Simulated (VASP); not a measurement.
## Lattice of NbSb2 across functionals and dispersion corrections

How close do the usual functionals, with and without dispersion, come to the cell of NbSb2? The levels: LDA, PBEsol, r2SCAN, r2SCAN + rVV10 and SCAN. The start is a cell from a database of measured crystal structures.

Calculated with VASP 6.6.1; LDA; plane waves and PAW (Nb_sv, Sb), in the first sound run; inputs show where later runs differ.

## (1) The starting structure

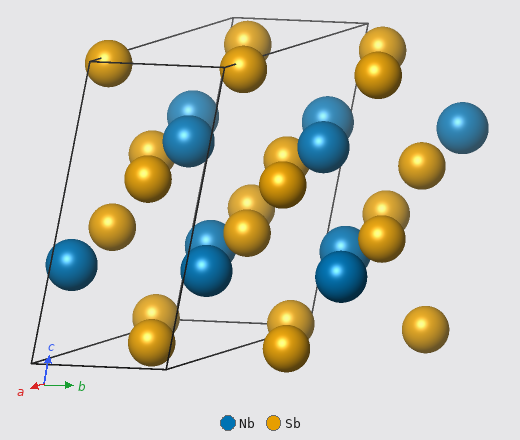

The starting structure, seen slightly off an axis (niobium blue, antimony orange). 1×2×1 cells are drawn. This picture shows the conventional cell, with its axes. Some periodic images of atoms are drawn too.

As a file:

```cif
data_structure
_symmetry_space_group_name_H-M 'C2/m'
_symmetry_Int_Tables_number 12
_cell_length_a 10.2390
_cell_length_b 3.6319
_cell_length_c 8.3330
_cell_angle_alpha 90.000
_cell_angle_beta 120.070
_cell_angle_gamma 90.000
_cell_volume 268.17
loop_
_atom_site_label
_atom_site_type_symbol
_atom_site_symmetry_multiplicity
_atom_site_Wyckoff_symbol
_atom_site_fract_x
_atom_site_fract_y
_atom_site_fract_z
_atom_site_occupancy
Nb1 Nb 4 i 0.84300 0.00000 0.30400 1
Sb1 Sb 4 i 0.64200 0.50000 0.02700 1
Sb2 Sb 4 i 0.09600 0.50000 0.39300 1
```

## (2) Relaxation with LDA

Properties are meant for the cell that this level of theory prefers, so cell and atoms are relaxed first (ISIF = 3) until forces and stress are small; EDIFFG sets the threshold. LDA, the lowest rung, knows the local density alone.

INCAR reads:

```
SYSTEM = NbSb2
PREC = Accurate
ENCUT = 520
EDIFF = 1E-06
NELM = 100
ISMEAR = -1
SIGMA = 0.05
LREAL = .FALSE.
ALGO = Normal
GGA = CA
NBANDS = 29
LASPH = .TRUE.
LORBIT = 11
LWAVE = .FALSE.
LCHARG = .FALSE.
KPAR = 4
IBRION = 2
NSW = 60
ISIF = 3
EDIFFG = -0.01
```

POSCAR reads:

```
NbSb2
1.0
    5.1195000000     -1.8159500000      0.0000000000
    5.1195000000      1.8159500000      0.0000000000
   -4.1753136159      0.0000000000      7.2114939651
Nb Sb
2 4
Direct
    0.8430000000      0.8430000000      0.3040000000
    0.1570000000      0.1570000000      0.6960000000
    0.1420000000      0.1420000000      0.0270000000
    0.8580000000      0.8580000000      0.9730000000
    0.5960000000      0.5960000000      0.3930000000
    0.4040000000      0.4040000000      0.6070000000
```

KPOINTS reads:

```
Automatic mesh
0
Gamma
6 6 3
0 0 0
```

PAW data sets: Nb_sv and Sb (PBE family, release 64).

The run is started by

```console
$ mpirun -np 4 vasp_std
```

What it wrote:

```text
[banner, memory and clock lines left out]
running    4 mpi-ranks, on    1 nodes
 distrk:  each k-point on    1 cores,    4 groups
 distr:  one band on    1 cores,    1 groups

 POSCAR found type information on POSCAR NbSb
 POSCAR found :  2 types and       6 ions
|                                                                             |
|               ----> ADVICE to this user running VASP <----                  |
|                                                                             |
|     You enforced a specific xc type in the INCAR file but a different       |
|     [... a line on the potential file left out ...]
|     I HOPE YOU KNOW WHAT YOU ARE DOING!                                     |
|                                                                             |

 LDA part: xc-table for (Slater(with rela. corr.)+CA(PZ))
 , standard interpolation
 POSCAR, INCAR and KPOINTS ok, starting setup
 FFT: planning ... GRIDC
 FFT: planning ... GRID_SOFT
 FFT: planning ... GRID
 WAVECAR not read
 entering main loop
       N       E                     dE             d eps       ncg     rms          rms(c)
DAV:   1     0.431159288188E+03    0.43116E+03   -0.20665E+04  1980   0.143E+03
DAV:   2    -0.499236800023E+01   -0.43615E+03   -0.42388E+03  2564   0.455E+02
DAV:   3    -0.413731173452E+02   -0.36381E+02   -0.35486E+02  3064   0.113E+02
DAV:   4    -0.451691132549E+02   -0.37960E+01   -0.37696E+01  3318   0.342E+01
DAV:   5    -0.453113014018E+02   -0.14219E+00   -0.14202E+00  3134   0.510E+00    0.109E+01
DAV:   6    -0.440994187132E+02    0.12119E+01   -0.90175E+00  3152   0.165E+01    0.415E+00
DAV:   7    -0.438363574845E+02    0.26306E+00   -0.17129E+00  3478   0.675E+00    0.314E+00
DAV:   8    -0.437675032657E+02    0.68854E-01   -0.23005E-01  2688   0.318E+00    0.597E-01
DAV:   9    -0.437673141449E+02    0.18912E-03   -0.38796E-02  3694   0.910E-01    0.385E-01
DAV:  10    -0.437663723005E+02    0.94184E-03   -0.57123E-03  3072   0.513E-01    0.599E-02
DAV:  11    -0.437663889375E+02   -0.16637E-04   -0.31431E-04  3054   0.122E-01    0.212E-02
DAV:  12    -0.437663893316E+02   -0.39413E-06   -0.36132E-05  3088   0.412E-02    0.108E-02
DAV:  13    -0.437663895781E+02   -0.24643E-06   -0.86498E-06  2433   0.169E-02
   1 F= -.43766390E+02 E0= -.43763026E+02  d E =-.437664E+02
 curvature:   0.00 expect dE= 0.000E+00 dE for cont linesearch  0.000E+00
 trial: gam= 0.00000 g(F)=  0.898E-01 g(S)=  0.108E+00 ort = 0.000E+00 (trialstep = 0.100E+01)
 search vector abs. value=  0.197E+00
 bond charge predicted
       N       E                     dE             d eps       ncg     rms          rms(c)
DAV:   1    -0.443916207919E+02   -0.62523E+00   -0.28172E+01  2550   0.512E+01    0.632E+00
DAV:   2    -0.439378634437E+02    0.45376E+00   -0.36689E+00  2912   0.168E+01    0.211E+00
DAV:   3    -0.438185711182E+02    0.11929E+00   -0.23139E-01  2579   0.308E+00    0.113E+00
DAV:   4    -0.437970918613E+02    0.21479E-01   -0.21401E-01  3640   0.296E+00    0.818E-01
DAV:   5    -0.438012062992E+02   -0.41144E-02   -0.12916E-02  2440   0.810E-01    0.462E-01
DAV:   6    -0.438049084046E+02   -0.37021E-02   -0.12534E-02  3944   0.590E-01    0.126E-01
DAV:   7    -0.438051415744E+02   -0.23317E-03   -0.99360E-04  2680   0.205E-01    0.455E-02
DAV:   8    -0.438051688779E+02   -0.27303E-04   -0.18063E-04  3827   0.746E-02    0.273E-02
DAV:   9    -0.438051733705E+02   -0.44926E-05   -0.10896E-05  2480   0.309E-02    0.324E-03
DAV:  10    -0.438051734101E+02   -0.39558E-07   -0.10403E-06  1494   0.907E-03
   2 F= -.43805173E+02 E0= -.43801898E+02  d E =-.387838E-01
[... from here on, the cycles between the ionic steps are left out ...]
   3 F= -.43828857E+02 E0= -.43825530E+02  d E =-.624677E-01
   4 F= -.43857419E+02 E0= -.43854004E+02  d E =-.285615E-01
   5 F= -.43857978E+02 E0= -.43854548E+02  d E =-.291210E-01
   6 F= -.43870587E+02 E0= -.43866958E+02  d E =-.126084E-01
   7 F= -.43872029E+02 E0= -.43868320E+02  d E =-.140510E-01
   8 F= -.43874550E+02 E0= -.43870887E+02  d E =-.252090E-02
   9 F= -.43874611E+02 E0= -.43870940E+02  d E =-.258121E-02
  10 F= -.43874663E+02 E0= -.43871038E+02  d E =-.521181E-04
  11 F= -.43874829E+02 E0= -.43871183E+02  d E =-.218366E-03
 curvature:  -0.32 expect dE=-0.276E-04 dE for cont linesearch -0.397E-08
 trial: gam= 0.09685 g(F)=  0.419E-04 g(S)=  0.440E-04 ort = 0.343E-05 (trialstep = 0.924E+00)
 search vector abs. value=  0.955E-04
 bond charge predicted
       N       E                     dE             d eps       ncg     rms          rms(c)
DAV:   1    -0.438749223623E+02   -0.93783E-04   -0.47755E-03  2211   0.547E-01    0.511E-02
DAV:   2    -0.438748814854E+02    0.40877E-04   -0.37583E-04  2691   0.152E-01    0.252E-02
DAV:   3    -0.438748644064E+02    0.17079E-04   -0.37154E-05  2976   0.411E-02    0.925E-03
DAV:   4    -0.438748622490E+02    0.21574E-05   -0.11939E-05  3448   0.241E-02    0.424E-03
DAV:   5    -0.438748623719E+02   -0.12292E-06   -0.11791E-06  1556   0.642E-03
  12 F= -.43874862E+02 E0= -.43871223E+02  d E =-.335037E-04
 trial-energy change:   -0.000034  1 .order   -0.000034   -0.000080    0.000012
 step:   0.8036(harm=  0.8036)  dis= 0.00091  next Energy=   -43.874864 (dE=-0.347E-04)
 reached required accuracy - stopping structural energy minimisation
```

Elapsed: 3.7 min, on 4 MPI ranks of AMD EPYC 9R45, shared host; peak memory 1.2 GiB.

The logs omit lines about the potential files and the build; timing stands in the text.

From OUTCAR (step 2):

```text
ion  position               nearest neighbor table
   1  0.843  0.843  0.304-   4 2.84   3 2.85   3 2.85   6 2.91   6 2.91   5 2.94   5 2.94   5 2.97

  LATTYP: Found a base centered monoclinic cell.
 ALAT       =    10.2390000000
 B/A-ratio  =     0.3547123743
 C/A-ratio  =     0.8138490087
 COS(beta)  =    -0.5010576762

 Subroutine GETGRP returns: Found  4 space group operations
 (whereof  4 operations were pure point group operations)

The static configuration has the point symmetry C_2h.

 Found     34 irreducible k-points:

   k-points           NKPTS =     34   k-points in BZ     NKDIM =     34   number of bands    NBANDS=     29

   dimension x,y,z NGX =    40 NGY =   40 NGZ =   64
   dimension x,y,z NGXF=    80 NGYF=   80 NGZF=  128

   ENCUT  =  520.0 eV  38.22 Ry    6.18 a.u.  10.10 10.10 15.49*2*pi/ulx,y,z

   NELECT =      46.0000    total number of electrons

 k-points in reciprocal lattice and weights: Automatic mesh
   0.00000000  0.00000000  0.00000000       0.009
   0.16666667  0.00000000 -0.00000000       0.037
   0.33333333  0.00000000  0.00000000       0.037
   0.50000000  0.00000000  0.00000000       0.019
   0.16666667  0.16666667 -0.00000000       0.019
   0.33333333  0.16666667 -0.00000000       0.037
   0.50000000  0.16666667 -0.00000000       0.037
  -0.33333333  0.16666667 -0.00000000       0.037
  -0.16666667  0.16666667  0.00000000       0.019
[...]
-0.16666667 -0.33333333  0.33333333       0.037
  -0.16666667 -0.16666667  0.33333333       0.019

 average (electrostatic) potential at core
       1 -78.2455       2 -78.2455       3 -82.0584       4 -82.0584       5 -81.8642
       6 -81.8642

 E-fermi :   9.9630

 k-point     1 :       0.0000    0.0000    0.0000
  band No.  band energies     occupation
    ...
     19       8.4407      2.00000
     20       8.4791      2.00000
     21       9.0693      2.00000
     22       9.2180      2.00000
     23       9.6969      1.99029
     24      10.5394      0.00002
     25      11.4203      0.00000
     26      12.2950      0.00000
     27      12.4880      0.00000
     28      12.8948      0.00000
    ...

 k-point     2 :       0.1667    0.0000   -0.0000
  band No.  band energies     occupation
    ...
     19       8.1885      2.00000
     20       8.3575      2.00000
     21       8.5840      2.00000
     22       8.9027      2.00000
     23       9.5736      1.99917
     24      10.9143      0.00000
     25      11.3347      0.00000
     26      11.8427      0.00000
     27      11.9846      0.00000
     28      12.3649      0.00000
    ...

 k-point     3 :       0.3333    0.0000    0.0000
  band No.  band energies     occupation
    ...
     19       7.7895      2.00000
     20       8.2209      2.00000
     21       8.4310      2.00000
     22       8.6183      2.00000
     23       8.9617      2.00000
     24      11.0409      0.00000
     25      11.2812      0.00000
     26      11.7400      0.00000
     27      12.1831      0.00000
     28      12.2710      0.00000
    ...

  Total       -0.0036882     -0.0211729     -0.0108304      0.0000000      0.0000000      0.0245316
  in kB       -0.0450594     -0.2586759     -0.1323181      0.0000000      0.0000000      0.2997091
  external PRESSURE =      -0.1453511 kB  Pullay stress =       0.0000000 kB

  energy-cutoff  :      520.00
  volume of cell :      131.14
      direct lattice vectors                 reciprocal lattice vectors
     5.091892646 -1.800440723  0.002218984     0.098170488 -0.277709782  0.056969206
     5.091892646  1.800440723  0.002218984     0.098170488  0.277709782  0.056969206
    -4.149512095  0.000000000  7.150523173    -0.000060929  0.000000000  0.139814549

 POSITION                                       TOTAL-FORCE (eV/Angst)
 -----------------------------------------------------------------------------------
      7.35403      0.00000      2.22335        -0.000250      0.000000     -0.003368
     -1.31976      0.00000      4.93162         0.000250      0.000000      0.003368
      1.36567      0.00000      0.25873         0.002154      0.000000     -0.002129
      4.66860      0.00000      6.89623        -0.002154      0.000000      0.002129
      4.45331      0.00000      2.76814        -0.003610      0.000000      0.004424
      1.58096      0.00000      4.38682         0.003610      0.000000     -0.004424
 -----------------------------------------------------------------------------------
    total drift:                                0.000000      0.000000     -0.000000

  FREE ENERGIE OF THE ION-ELECTRON SYSTEM (eV)
  ---------------------------------------------------
  free  energy   TOTEN  =       -43.8748623719 eV

  energy  without entropy=      -43.8675834580  energy(sigma->0) =      -43.87122291

 reached required accuracy - stopping structural energy minimisation

 total charge
# of ion       s       p       d       tot
------------------------------------------
    1        2.149   5.993   2.544  10.686
    2        2.149   5.993   2.544  10.686
    3        1.159   1.307   0.060   2.526
    4        1.159   1.307   0.060   2.526
    5        1.146   1.308   0.053   2.507
    6        1.146   1.308   0.053   2.507
--------------------------------------------------
tot          8.908  17.216   5.313  31.437

[... 3 further parts left out ...]
```

CONTCAR:

```
NbSb2
   1.00000000000000
     5.0918926458332416   -1.8004407229253907    0.0022189837400865
     5.0918926458332416    1.8004407229253907    0.0022189837400865
    -4.1495120946854716    0.0000000000000000    7.1505231734859303
  Nb              Sb
     2     4
Direct
     0.8486113993254381    0.8486113993254381    0.3104079599838453
     0.1513886006745619    0.1513886006745619    0.6895920400161547
     0.1488084158496955    0.1488084158496955    0.0360906087695113
     0.8511915841503045    0.8511915841503045    0.9639093912304886
     0.5948827538190353    0.5948827538190353    0.3867553559698627
     0.4051172461809648    0.4051172461809648    0.6132446440301373
```

The k-mesh is coarse for a metal. The PAW data sets were made with PBE, though LDA sets exist; this is a small mismatch. The run keeps the 4 symmetry operations of its start, so it cannot find a distortion of lower symmetry.

The steps of the relaxation:

| step | energy less that of the first step (eV) | largest force (eV/Å) | pressure (GPa) | volume (Å³) |
| --- | --- | --- | --- | --- |
| 1 | 0.0000 | 0.8154 | -2.27 | 134.09 |
| 2 | -0.0388 | 0.4403 | 3.50 | 128.04 |
| 3 | -0.0625 | 0.3802 | 1.14 | 130.29 |
| 4 | -0.0910 | 0.1815 | -0.18 | 131.53 |
| 5 | -0.0916 | 0.1638 | -0.38 | 131.73 |
| 6 | -0.1042 | 0.1123 | -0.02 | 131.27 |
| 7 | -0.1056 | 0.1133 | 0.18 | 131.04 |
| 8 | -0.1082 | 0.0257 | -0.23 | 131.38 |
| 9 | -0.1082 | 0.0342 | -0.18 | 131.34 |
| 10 | -0.1083 | 0.0199 | 0.21 | 130.89 |
| 11 | -0.1084 | 0.0205 | 0.03 | 131.10 |
| 12 | -0.1085 | 0.0057 | -0.01 | 131.14 |

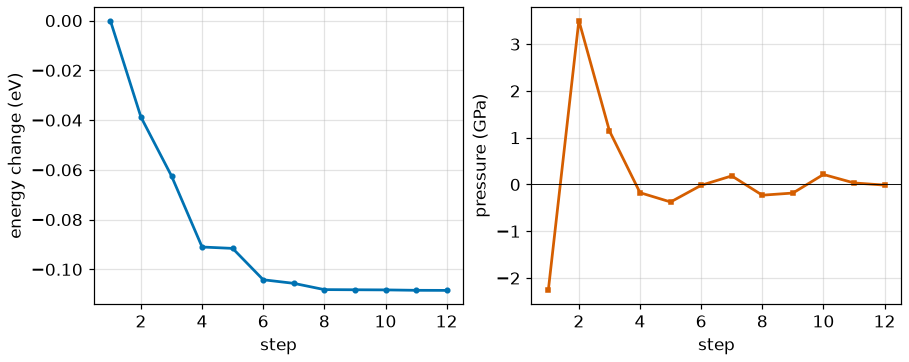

Energy and pressure along the relaxation.

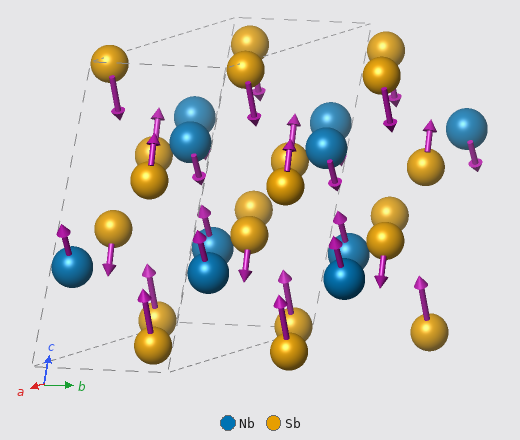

Displacements in the relaxation, exaggerated, measured against the changing cell; the longest in the cell stands for 0.07 Å. 1×2×1 conventional cells are drawn. Some periodic images of atoms are drawn too.

| cell as run | before | after | change |
| --- | --- | --- | --- |
| a (Å) | 5.432 | 5.401 | -0.6 % |
| b (Å) | 5.432 | 5.401 | -0.6 % |
| c (Å) | 8.333 | 8.267 | -0.8 % |
| α (°) | 118.18 | 118.22 | +0.0 % |
| β (°) | 118.18 | 118.22 | +0.0 % |
| γ (°) | 39.06 | 38.95 | -0.3 % |
| volume (Å³/atom) | 22.35 | 21.86 | -2.2 % |

The atoms that moved most (Å, as changes of fractional coordinates times the final cell):

| atom | dx | dy | dz | length |
| --- | --- | --- | --- | --- |
| Sb4 | -0.032 | 0.000 | -0.065 | 0.072 |
| Sb3 | 0.032 | 0.000 | 0.065 | 0.072 |
| Nb1 | 0.031 | 0.000 | 0.046 | 0.055 |
| Nb2 | -0.031 | 0.000 | -0.046 | 0.055 |
| Sb6 | -0.015 | 0.000 | 0.045 | 0.047 |
| Sb5 | 0.015 | 0.000 | -0.045 | 0.047 |

Final coordinates:

```xyz
6
Lattice="5.0919 -1.8004 0.0022 5.0919 1.8004 0.0022 -4.1495 0.0000 7.1505" Properties=species:S:1:pos:R:3 pbc="T T T"
Nb    7.3540    0.0000    2.2233
Nb   -1.3198    0.0000    4.9316
Sb    1.3657    0.0000    0.2587
Sb    4.6686    0.0000    6.8962
Sb    4.4533    0.0000    2.7681
Sb    1.5810    0.0000    4.3868
```

This step gave:

- electrons: 46
- bands: 29
- irreducible k-points: 34
- symmetry operations: 4
- free energy (TOTEN): -43.87 eV
- energy at zero smearing: -43.87 eV
- Fermi energy: 9.963 eV
- pressure: -0.01454 GPa
- metallic: yes
- SCF cycles over all ionic steps: 97

It ends with a largest force of 0.006 eV/Å and a pressure of -0.01 GPa. The volume lies -2.2 % from that of the database's start, which holds the thermal and zero-point expansion of its experiment. The conventional cell has a = 10.184, b = 3.601 and c = 8.267 Å.

(Continued in part 2 of 3.)

[Lines on the potential files, build, host, timing and source positions are cut from VASP's logs without a mark.]

[Logs are printed without paths, hosts, clocks, repeated set-up lines and the standing remarks that a program may print on its own settings, such as how far it seeks lower states.]

[Hosts, paths, dates, database ids (printed as entryN), source tags and the programs' standing remarks are cut or masked in the printed files.]

[A measured line is paired with the nearest computed mode of its activity, which favours agreement.]

[In band tables of VASP the shares of atoms and orbitals are scaled to a sum of 1 inside the atoms' spheres.]
